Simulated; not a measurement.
## HfS2 (P-3m1): phonons and vibrational spectra

Aim: the vibrations of HfS2 (P-3m1), their spectra, and whether the structure is stable.

Main program and level: unnamed code; DFT PBEsol, scalar-relativistic, plane waves, PAW.

**Measured values to reproduce.**

For HfS2, 1T layered (bulk crystal), “Stress-Tuned Optical Transitions in Layered 1T-MX2 (M=Hf, Zr, Sn; X=S, Se) Crystals” (2022, pmc:9565717) quotes earlier work: lattice constant a (a, quoted experimental value) 3.63 Å [Literature value; measurement temperature not stated.]; lattice constant c (c, quoted experimental value) 5.86 Å [Literature value; measurement temperature not stated.].

“Stress-Tuned Optical Transitions in Layered 1T-MX2 (M= Hf, Zr, Sn; X= S, Se) Crystals” (2022, arxiv:2210.12074) quotes from earlier work for HfS2, 1T octahedral layered (bulk crystal): band gap (fundamental indirect gap, quoted from earlier experiment) 1.96 eV [Literature value; other experiments cited in the same table give 1.80 and 1.87 eV.].

Most raw output is cut from this account.

## 1. The structure

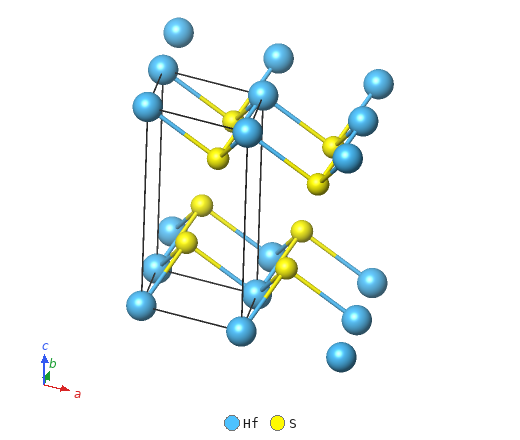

The cell as given, slightly off an axis (hafnium blue, sulfur yellow). 2×2×1 cells are drawn. Bonds to atoms that aren't drawn are left out. Some periodic images of atoms are drawn too.

## 2. Bringing the structure to rest

The cell and atoms are relaxed, since residual forces and stress would shift the frequencies.

File input.yaml:

```yaml
crystal:
  lattice:
    - [3.63966418, 0.0, 0.0]
    - [-1.81983209, 3.1520416411, 0.0]
    - [0.0, 0.0, 6.05556247]
  atoms:
    - { symbol: Hf, position: [0.0, 0.0, 0.0] }
    - { symbol: S, position: [0.66666667, 0.33333333, 0.76395205] }
    - { symbol: S, position: [0.33333333, 0.66666667, 0.23604795] }
kpoints:
  mp_grid: { grid: [9, 9, 4] }
hamiltonian:
  xc: pbesol
scf:
  occupations: { method: gaussian, width: 0.02 }
output:
  forces: true
  stress: true
  eigenvalues: true
  write_density: true
  write_potential: true
  elf: true
  volumetric_format: npy
relax:
  adjacent_minimum: "off"
  f_tol: 0.005
  max_steps: 80
  cell: { stress_tol: 0.05 }
```

Command:

```bash
dft run input.yaml --threads 4 --pin off --max-ram 14336MiB --backend cpu --events-out ev --progress --plain --runs-dir out
```

Wall time 8.1 s (4 threads of Arm Neoverse V2, shared host); peak memory 0.42 GiB.

Step by step:

| step | energy less that of the first step (eV) | largest force component (eV/Å) | pressure (GPa) | volume (Å³) |
| --- | --- | --- | --- | --- |
| 1 | 0.0000 | 0.0126 | -1.48 | 69.47 |
| 2 | 0.0013 | 0.1753 | 0.53 | 65.61 |
| 3 | -0.0123 | 0.0144 | -0.02 | 67.22 |
| 4 | -0.0126 | 0.0019 | -0.02 | 66.86 |
| 5 | -0.0128 | 0.0056 | 0.00 | 66.48 |
| 6 | -0.0128 | 0.0017 | 0.00 | 66.48 |
| 7* | -0.0124 | 0.0014 | 0.00 | 66.48 |

Relaxation steps marked * repeat the geometry before them on a plane-wave basis chosen anew for their cell, so energy and pressure can jump there. Relaxation step 2 was tried and not accepted.

Forces are held to the 12 operations that the run works with; a distortion that breaks them can't arise in this run.

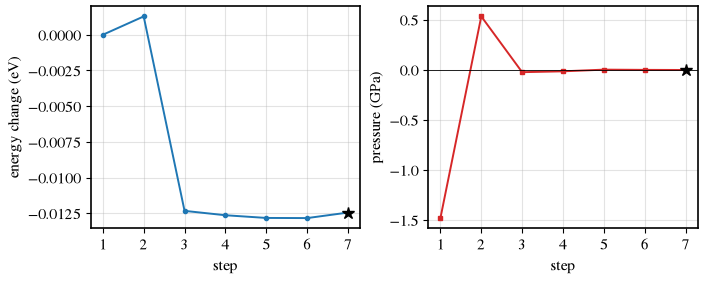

Energy and pressure along the relaxation. Stars mark steps on a basis chosen anew.

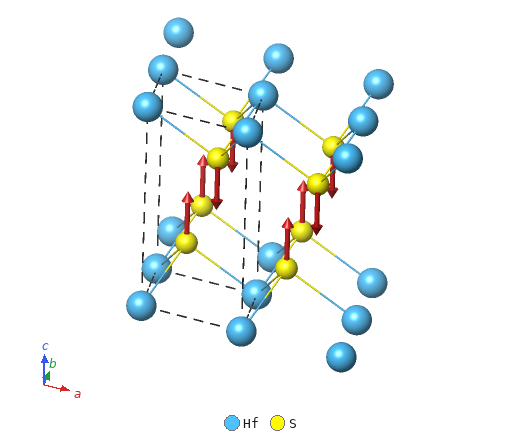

Displacements in the relaxation, exaggerated, measured against the changing cell; the longest in the cell stands for 0.05 Å. Bonds to atoms that aren't drawn are left out. 2×2×1 cells are drawn. Some periodic images of atoms are drawn too.

| conventional cell, symmetrised | before | after | change |
| --- | --- | --- | --- |
| a (Å) | 3.640 | 3.593 | -1.3 % |
| b (Å) | 3.640 | 3.593 | -1.3 % |
| c (Å) | 6.056 | 5.946 | -1.8 % |
| volume (Å³/atom) | 23.16 | 22.16 | -4.3 % |

The atoms that moved most (Å, as changes of fractional coordinates times the final cell):

| atom | dx | dy | dz | length |
| --- | --- | --- | --- | --- |
| S3 | 0.000 | 0.000 | 0.046 | 0.046 |
| S2 | 0.000 | 0.000 | -0.046 | 0.046 |

The relaxed structure:

```
Hf S
1.0
     3.59287    0.00000    0.00000
    -1.79644    3.11152    0.00000
     0.00000    0.00000    5.94636
Hf S
1 2
Direct
  0.00000 0.00000 0.00000
  0.66667 0.33333 0.75627
  0.33333 0.66667 0.24373
```

This step gave:

```
pressure           : -0.001881 GPa
gap on the k-mesh  : 0.9615 eV
volume per atom    : 22.16 Å³
direct gap on mesh : 1.821 eV
```

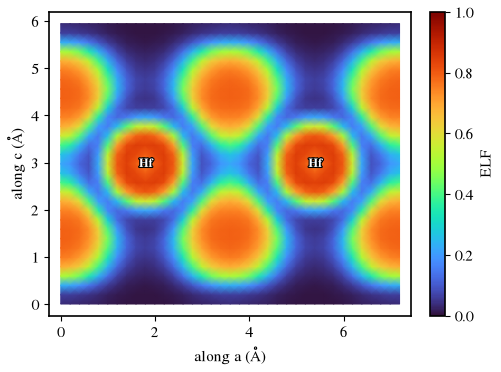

ELF in the ac plane at fractional y = 0.000, with atoms of Hf within 0.2 Å of it. It is the smooth field of the valence electrons, not physical close to the nuclei. The map starts off the cell's origin, so that atoms lie inside it.

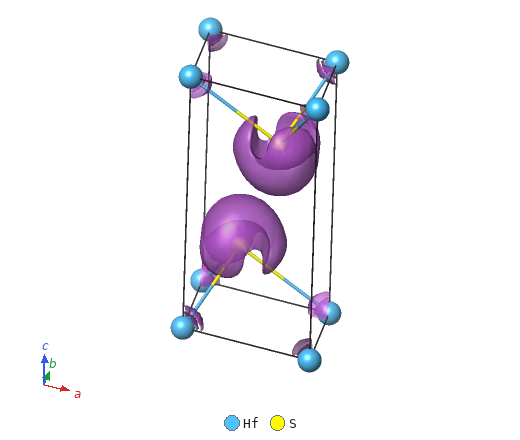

Surface of ELF = 0.84. Bonds to atoms that aren't drawn are left out.

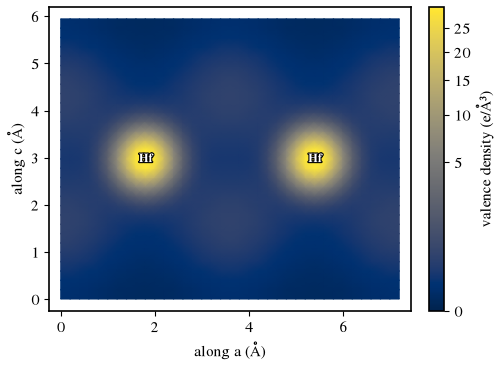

Valence density in the ac plane at fractional y = 0.000, with atoms of Hf within 0.2 Å of it. It is the smooth field of the valence electrons, not physical close to the nuclei. The map starts off the cell's origin, so that atoms lie inside it. The colour scale is stretched toward low values.

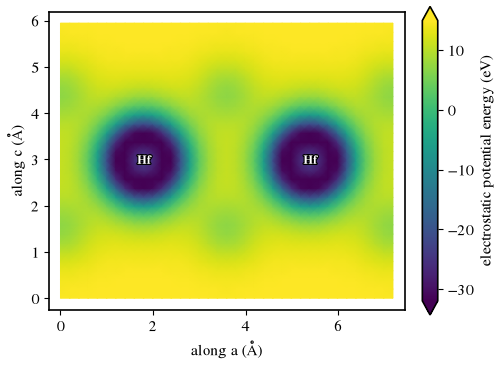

Electrostatic potential energy in the ac plane at fractional y = 0.000, with atoms of Hf within 0.2 Å of it. With pseudopotentials it is smooth inside the atoms' cores, unlike the true potential. The map starts off the cell's origin, so that atoms lie inside it.

In this step the volume went from 23.16 to 22.16 Å³/atom.

## 3. Relaxing to small forces for the phonons

Phonons need a cell at rest on their own settings, so the relaxation is repeated with tight tolerances on forces and stress, using the mesh and the filling of the phonon run that follows.

File input.yaml:

```yaml
crystal:
  lattice:
    - [3.5928724946, 0.0, 0.0]
    - [-1.7964362473, 3.1115188529, 0.0]
    - [0.0, 0.0, 5.9463616126]
  atoms:
    - { symbol: Hf, position: [0.0, 0.0, 0.0] }
    - { symbol: S, position: [0.6666666667, 0.3333333333, 0.7562732401] }
    - { symbol: S, position: [0.3333333333, 0.6666666667, 0.2437267599] }
kpoints:
  mp_grid: { grid: [9, 9, 4] }
hamiltonian:
  xc: pbesol
scf:
  occupations: { method: fixed }
output:
  forces: true
  stress: true
  eigenvalues: true
relax:
  adjacent_minimum: "off"
  f_tol: 0.001
  max_steps: 60
  cell: { stress_tol: 0.01 }
```

It took 4 s on 4 threads; peak memory 0.41 GiB.

Little changed from the start: no atom moved by 0.005 Å and no cell edge by 0.1 %.

This step gave:

```yaml
pressure: -9.74e-5 GPa
gap_on_the_k_mesh: 0.9618 eV
```

The largest force component left is 0.040 meV/Å and the pressure is 0.000 GPa, within the tolerances set. The cell now holds 22.16 Å³/atom.

## 4. Zone-centre response

The zone centre is the only wavevector solved here; it holds the modes that light can see, as far as symmetry allows. The response to a homogeneous field gives the Born charges and the dielectric tensor.

File input.yaml:

```yaml
crystal:
  lattice:
    - [3.5930514579, 0.0, 0.0]
    - [-1.796525729, 3.1116738397, 0.0]
    - [0.0, 0.0, 5.9459698503]
  atoms:
    - { symbol: Hf, position: [0.0, 0.0, 0.0] }
    - { symbol: S, position: [0.6666666667, 0.3333333333, 0.7562906862] }
    - { symbol: S, position: [0.3333333333, 0.6666666667, 0.2437093138] }
kpoints:
  mp_grid: { grid: [9, 9, 4] }
hamiltonian:
  xc: pbesol
scf:
  occupations: { method: fixed }
output:
  eigenvalues: true
phonons:
  method: dfpt
  dielectric: true
  rigid_motions: translations
```

Elapsed: 91 s, on 4 threads; peak memory 1.3 GiB; 5.9 min of CPU time.

Numbers from this step:

| Item | Value |
| --- | --- |
| sum-rule residual before enforcement | 1.77e-4 eV/Å² |
| miss of the charge sum rule | 0.004329 e |
| estimated error of the dielectric tensor | 0.03502 |
| estimated error of the Born charges | 0.05166 e |
| point group | -3m |
| highest optical mode at the zone centre (no LO-TO term) | 323.4 cm⁻¹ |
| lowest optical zone-centre mode | 150.0 cm⁻¹ |
| mean high-frequency dielectric constant | 9.015 |
| largest Born charge (third of the trace) | 5.145 e |
| mean static dielectric constant | 30.66 |
| top of the zone-centre spectrum with the field | 323.4 cm⁻¹ |

Without the LO-TO term. Patterns of degenerate modes are one choice out of their space. The modes at Γ (shares of kinetic energy by element, %):

| mode | frequency (cm⁻¹) | symmetry | Hf % | S % |
| --- | --- | --- | --- | --- |
| 1 | 0.0 | acoustic | 74 | 26 |
| 2 | 0.0 | acoustic | 74 | 26 |
| 3 | 0.0 | acoustic | 74 | 26 |
| 4 | 150.0 | Eu | 26 | 74 |
| 5 | 150.0 | Eu | 26 | 74 |
| 6 | 257.4 | Eg | 0 | 100 |
| 7 | 257.4 | Eg | 0 | 100 |
| 8 | 304.6 | A2u | 26 | 74 |
| 9 | 323.4 | A1g | 0 | 100 |

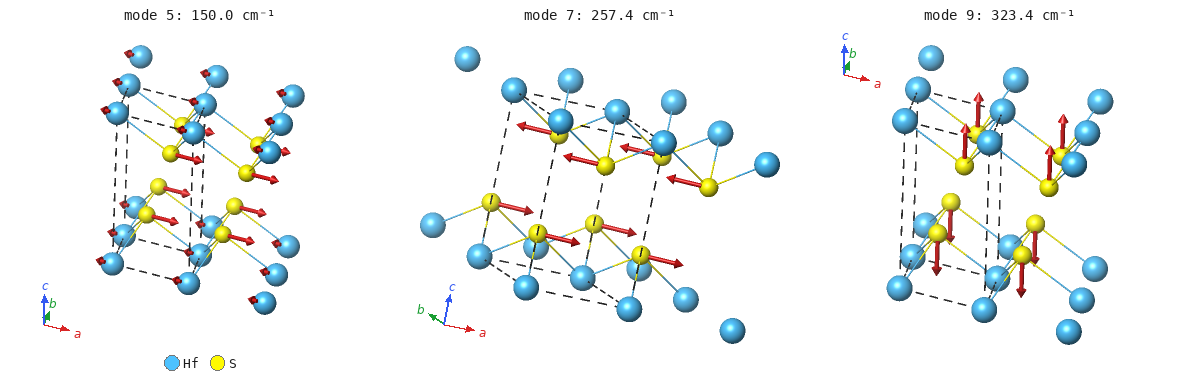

Displacement patterns of modes 5, 7 and 9 at Γ; arrows are exaggerated. Bonds to atoms that aren't drawn are left out. 2×2×1 cells are drawn. Some periodic images of atoms are drawn too.

Optical modes at the zone centre, without and with the macroscopic field of the longitudinal modes; each column is sorted by frequency, so a row need not hold one and the same mode. Modes with and without the field, by row:

| rank among optical modes | no field (cm⁻¹) | q along (1, 0, 0) (cm⁻¹) | q along (0, 0, 1) (cm⁻¹) |
| --- | --- | --- | --- |
| 1 | 150 | 150 | 150 |
| 2 | 150 | 257.4 | 150 |
| 3 | 257.4 | 257.4 | 257.4 |
| 4 | 257.4 | 298.6 | 257.4 |
| 5 | 304.6 | 304.6 | 320.7 |
| 6 | 323.4 | 323.4 | 323.4 |

Born charge (rows field, columns displacement) (e), principal values of the symmetric part by kind of site:

| atom | atoms with these values | low | middle | high | mean |
| --- | --- | --- | --- | --- | --- |
| Hf1 | 1 | 1.85 | 6.79 | 6.79 | 5.14 |
| S2 | 2 | -3.40 | -3.40 | -0.92 | -2.57 |

In full for Hf1:

```
6.79 0.00 0.00
0.00 6.79 0.00
0.00 0.00 1.85
```

High-frequency dielectric tensor:

```
10.86  0.00  0.00
 0.00 10.86  0.00
 0.00  0.00  5.33
```

Static dielectric tensor (ions relaxed, fixed cell):

```
43.04  0.00  0.00
 0.00 43.04  0.00
 0.00  0.00  5.91
```

Transverse modes. Infrared lines, with heights relative to the strongest:

| position (cm⁻¹) | label | relative intensity |
| --- | --- | --- |
| 150 | Eu | 100 |
| 257 | Eg | 0.0 |
| 305 | A2u | 3.7 |
| 323 | A1g | 0.0 |

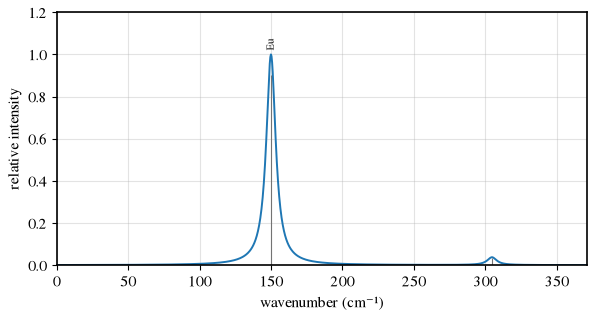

The infrared spectrum, broadened with Lorentzians of width 8 cm⁻¹; bars mark the lines.

Before it was imposed, the acoustic sum rule was missed by 1.8e-4 eV/Å² and the charge sum rule by 0.0043 e. Small misses are needed for a sound result but don't prove that mesh and cutoff are converged. The lowest optical mode is real, 150 cm⁻¹.

The log warns of the k mesh: “the force constants stand on the 9×9×4 k-mesh, whose period is 12.00 times the interband length at k = (0.0000, 0.0000, 0.0000), direct gap 1.941 eV, under 14: take them and everything formed from them as unconverged”.

## 5. What came out

```yaml
space_group_after_relaxation_within_0p01_a: P-3m1
volume_per_atom: 22.2 Å³
gap_on_the_k_mesh: 0.962 eV
highest_optical_mode_at_the_zone_centre_no_lo_to_term: 323 cm⁻¹
top_of_the_zone_centre_spectrum_with_the_field: 323 cm⁻¹
lowest_optical_zone_centre_mode: 150 cm⁻¹
mean_high_frequency_dielectric_constant: 9.02
mean_static_dielectric_constant: 30.7
largest_born_charge_third_of_the_trace: 5.14 e
imaginary_modes_at_gamma_the_only_wavevector_solved: none
```

**Reading.** The structure is stable against zone-centre distortions, since no mode there is imaginary; other wavevectors were not solved, so zone-boundary instabilities are untested. Without the field, the optical modes at Γ span 150 to 323 cm⁻¹. No dispersion was computed. The highest mode in this list at Γ, 323.4 cm⁻¹, is mostly motion of S (100 % of the kinetic energy). The macroscopic field leaves the top of the zone-centre spectrum where it is. Lattice motion raises the mean dielectric constant from 9.015 to 30.66. The strongest infrared line is at 150 cm⁻¹. With the field response the log warns that the k mesh is coarse for the force constants too, so the frequencies may not be converged. Spin-orbit coupling is left out, which can matter for the heavy elements here. These are harmonic frequencies at zero temperature: anharmonic shifts, linewidths and thermal expansion are left out.

Comparison with the measured values:

```
                         quantity  measured      PBEsol, PAW
           lattice constant a (Å)      3.63   3.593 (-1.0 %)
           lattice constant c (Å)      5.86   5.946 (+1.5 %)
band gap (gap on the k-mesh) (eV)      1.96  0.96 (-1.00 eV)
```

Measured values from pmc:9565717 (2022) and arxiv:2210.12074 (2022).

**Verdict.** The lattice constant a is off by -1.0 %: fair agreement. The lattice constant c is off by +1.5 %: fair agreement. The band gap is off by -1.00 eV. Local and semilocal functionals usually give gaps below the measured ones. The computed gap is read on a k-mesh, which can miss the band edges. Spin-orbit coupling, left out here, can change the gap with such heavy elements. Zero-point and thermal motion shift the measured gap. The grades are ours: good and fair within 0.7 and 1.5 % for the lattice constant a and 0.8 and 2 % for the lattice constant c. For lattice constants the calculation has a static lattice, without zero-point motion or thermal expansion.

[Logs are printed without paths, hosts, clocks, repeated set-up lines and the standing remarks that a program may print on its own settings, such as how far it seeks lower states.]

[Hosts, paths, dates, database ids (printed as entryN), source tags and the programs' standing remarks are cut or masked in the printed files.]
